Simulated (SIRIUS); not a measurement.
System: Pb, space group Im-3m (No. 229).

Structure:
```cif
data_structure
_symmetry_space_group_name_H-M 'P 1'
_symmetry_Int_Tables_number 1
_cell_length_a 3.4289
_cell_length_b 3.4289
_cell_length_c 3.4289
_cell_angle_alpha 109.471
_cell_angle_beta 109.471
_cell_angle_gamma 109.471
_cell_volume 31.03
loop_
_atom_site_label
_atom_site_type_symbol
_atom_site_fract_x
_atom_site_fract_y
_atom_site_fract_z
_atom_site_occupancy
Pb1 Pb 0.00000 0.00000 0.00000 1
```

Calculation (SIRIUS 7.12.0): all-electron LAPW DFT, no spin polarisation; energies at scaled volumes of the given cell, shape and fractions fixed, counted from the fit's minimum, third-order Birch-Murnaghan fit. Level: PBE.

```tsv
setting	value
k mesh	9×9×9
occupations	Fermi–Dirac
smearing width	0.05 eV
potentials	all electron FP LAPW
program settings	basis apw+lo standard, gk cutoff 3.4 1/bohr, pw cutoff 20 1/bohr
```

Describe the result: the energy against volume. The volume takes the values 29.17, 29.79, 30.41, 31.03, 31.65, 32.27, 32.90 Å³/atom.

A third-order Birch–Murnaghan fit gives V0 = 31.63 Å³/atom, B0 = 38.2 GPa and B′ = 5.8. The energy is 27.36 meV/atom at volume 29.17 Å³/atom and 5.44 meV/atom at 32.90 Å³/atom; the lowest computed point is at volume 31.65 Å³/atom (0.25 meV/atom).

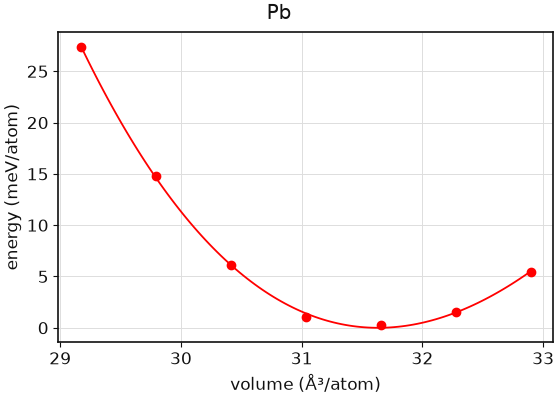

Limits of the calculation: spin-orbit coupling left out, heavy elements.

Cost: the PBE equation of state behind this took 4.5 min of wall time on one thread of Arm Neoverse V2. The host was shared with other jobs, which can slow a run.
